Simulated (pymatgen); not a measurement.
# X-ray and neutron powder patterns of Li₂VO₂

Li₂VO₂, trigonal, space group P3̄m1 (No. 164), a = 3.230 Å and c = 5.193 Å (computed by DFT). Both patterns were computed from this one structure by kinematic theory, for Mo Kα radiation (0.7107 Å) and neutrons of 1.225 Å (nuclear scattering alone). The axis Q = 4π sin θ/λ doesn’t depend on the wavelength, so lines of the same planes stand at the same place.

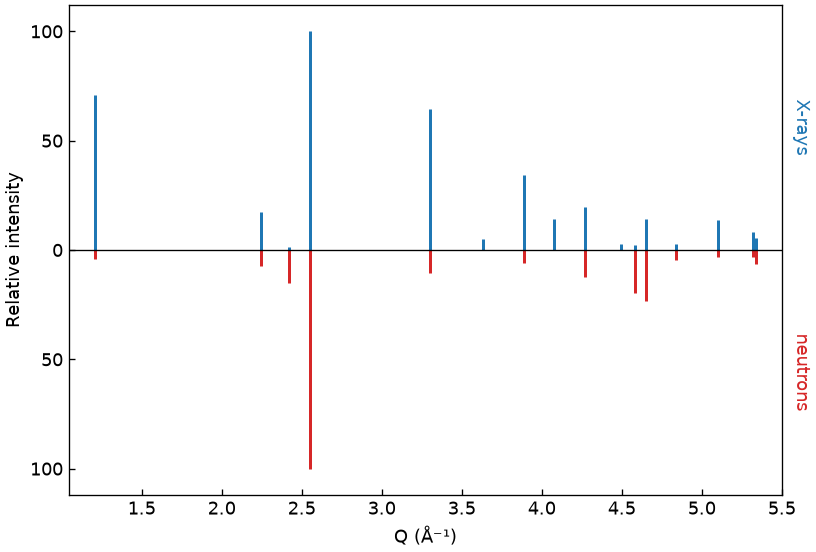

(011), at d = 2.463 Å, is the strongest line with both in the range shown. (001) goes from 71 % with X-rays to 4 % with neutrons. X-rays scatter from electrons, so V with 23 of them outweighs Li with 3, and the atoms' scattering falls off towards high Q. Neutrons scatter from nuclei, without such a fall-off, and with scattering lengths that have nothing to do with the number of electrons: −0.4 fm for V, 5.8 fm for O and −1.9 fm for Li. The negative sign of V and Li means a phase opposite to that of the other nuclei. The X-ray pattern was computed with the atoms at rest, the neutron pattern with B factors of 1.4 to 1.8 Å². Both patterns are scaled to their strongest line in the range shown; lines under about 2 % are missing. Whether Li₂VO₂ takes this structure at room conditions isn't tested here.

Wall times of the underlying runs (pymatgen, Li2VO2), all on 1 thread of AMD EPYC 9R45 (Zen 5), shared host:

| run | wall time |
| --- | --- |
| X-ray powder pattern | 1.2 s |
| neutron powder pattern | 1.2 s |
